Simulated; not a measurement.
Consider SrSnP (P4/nmm), space group P4/nmm.

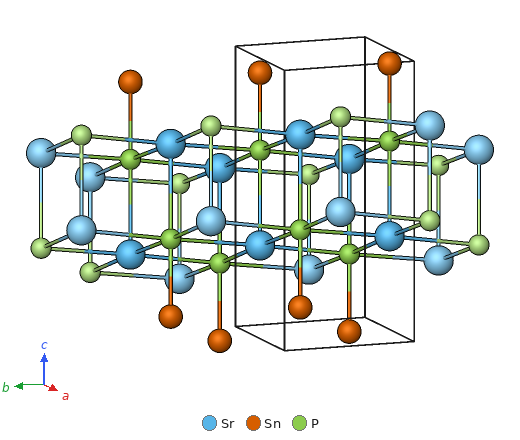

The structure (strontium blue, tin orange, phosphorus green). 1×2×1 cells are drawn. Some periodic images of atoms are drawn too.

```
Sr Sn P
1.0
     4.31808    0.00000    0.00000
     0.00000    4.31808    0.00000
     0.00000    0.00000    8.89591
Sr Sn P
2 2 2
Cartesian
  0.0000 2.1590 5.9378
  2.1590 0.0000 2.9581
  2.1590 0.0000 8.4346
  0.0000 2.1590 0.4614
  0.0000 2.1590 2.9214
  2.1590 0.0000 5.9745
```

Level of theory: DFT PBEsol, scalar-relativistic, plane waves, PAW. Run with cutoff 420 eV, 6×6×3 k-mesh, Methfessel-Paxton occupations, smearing width 0.2 eV, 12×12×8 scattering mesh, 2×2×1 q-mesh. The q mesh has one point along an axis, so branches along it are rough. The resistivity is not converged: the component that moves most changes by 30 % between the two finest meshes at 300 K.

Phonon-limited, linearised Boltzmann equation on a 12x12x8 mesh.

Q: Give the resistivity against temperature at this level of theory.

Above the Debye range the phonon population grows as T, and so does the scattering: the resistivity is close to linear in T. The resistivity is 29.4 μΩ cm at 300 K (along x), going as T^1.0 above 200 K; 131 μΩ cm at 300 K (along z), going as T^1.0 above 200 K.

Table of resistivity by temperature; values in μΩ cm:

| temperature (K) | along x | along z |
| --- | --- | --- |
| 20 | 0.245 | 1.37 |
| 50 | 3.18 | 13.9 |
| 80 | 6.71 | 29.0 |
| 100 | 8.97 | 39.0 |
| 150 | 14.4 | 63.1 |
| 200 | 19.5 | 86.3 |
| 273 | 26.8 | 119 |
| 300 | 29.4 | 131 |
| 400 | 39.0 | 173 |
| 500 | 48.4 | 215 |
| 600 | 57.8 | 256 |
| 800 | 76.5 | 335 |

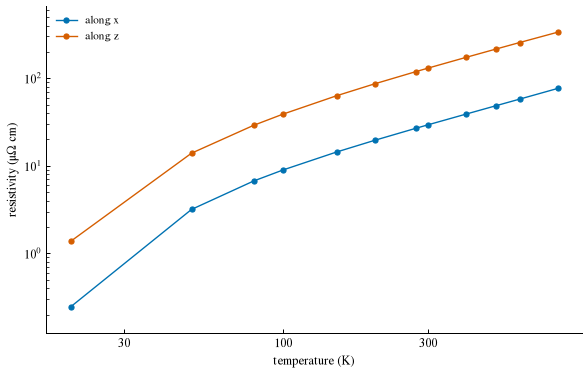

Resistivity against temperature.

Measured cost of this study's runs, whether or not they are used above (PBEsol, SrSnP, 6 atoms, cutoff 420 eV), all on 1 × NVIDIA GB200 with 16 threads of Arm Neoverse V2, shared host:

| run | k-mesh | q-mesh | dense mesh | wall time |
| --- | --- | --- | --- | --- |
| SCF | 4×4×2 | – | – | 1.5 s |
| cell relaxation | 6×6×4 | – | – | 6 s |
| cell relaxation | 6×6×3 | – | – | 3.3 s |
| DFPT phonons and electron-phonon coupling | 6×6×3 | 2×2×1 | 12×12×8 | 29 s |
| DFPT phonons and electron-phonon coupling | 9×9×4 | 3×3×2 | 12×12×8 | 67 s |

[Logs are printed without paths, hosts, clocks, repeated set-up lines and the standing remarks that a program may print on its own settings, such as how far it seeks lower states.]

[Hosts, paths, dates, database ids (printed as entryN), source tags and the programs' standing remarks are cut or masked in the printed files.]
